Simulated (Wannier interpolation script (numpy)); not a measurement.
# How HfRu turns charge current into spin current

HfRu, cubic, space group Pm3̄m (No. 221), with a = 3.233 Å. PBE with spin–orbit coupling in the unnamed code, Wannier interpolation from 4 × 4 × 4 to 64 × 64 × 64 k-points, with Fermi occupations at 300 K. σ^z_xy is the flow along x of spin along z, driven by a field along y. Values are in (ħ/e) S/cm and double in the other common unit, ħ/2e. In this cubic crystal one number holds for every such set of perpendicular axes, up to the sign.

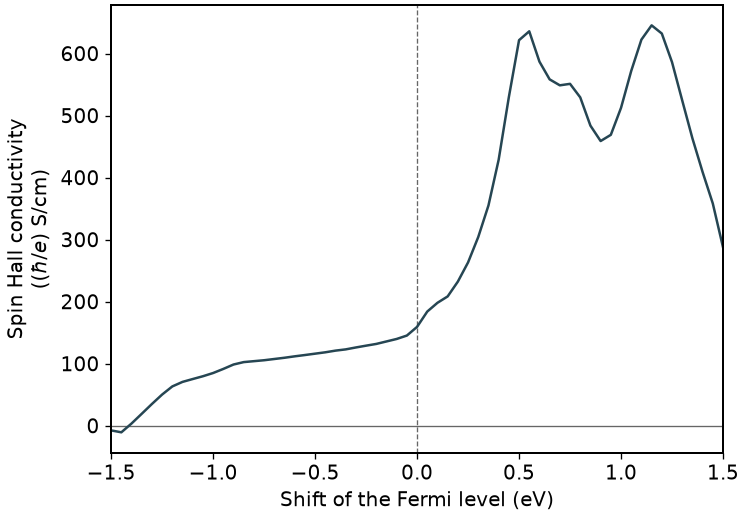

The spin Hall conductivity of the neutral crystal, at zero shift, is 159 (ħ/e) S/cm. A shift by up to 0.1 eV either way takes it anywhere between 140 and 198 (ħ/e) S/cm. The sign changes at about −1.40 eV. The curve lies farthest from zero at +1.15 eV, with 645 (ħ/e) S/cm. Other potentials or Wannier functions can move such values by a tenth or more. Small kinks in the curve can come from the finite mesh. Moving along the axis means filling or emptying the same bands, so it only hints at what an alloy would do. Impurity scattering (skew scattering, side jump) isn't included.

Values given without a source come from calculations.

Measured cost: 44 s on 2 threads of Arm Neoverse V1, shared host (Wannier interpolation script, sums over meshes up to 64×64×64, PBE, spin-orbit, HfRu, 2 atoms, k-mesh 4×4×4, cutoff 420 eV). The earlier runs whose files it reads are not counted.
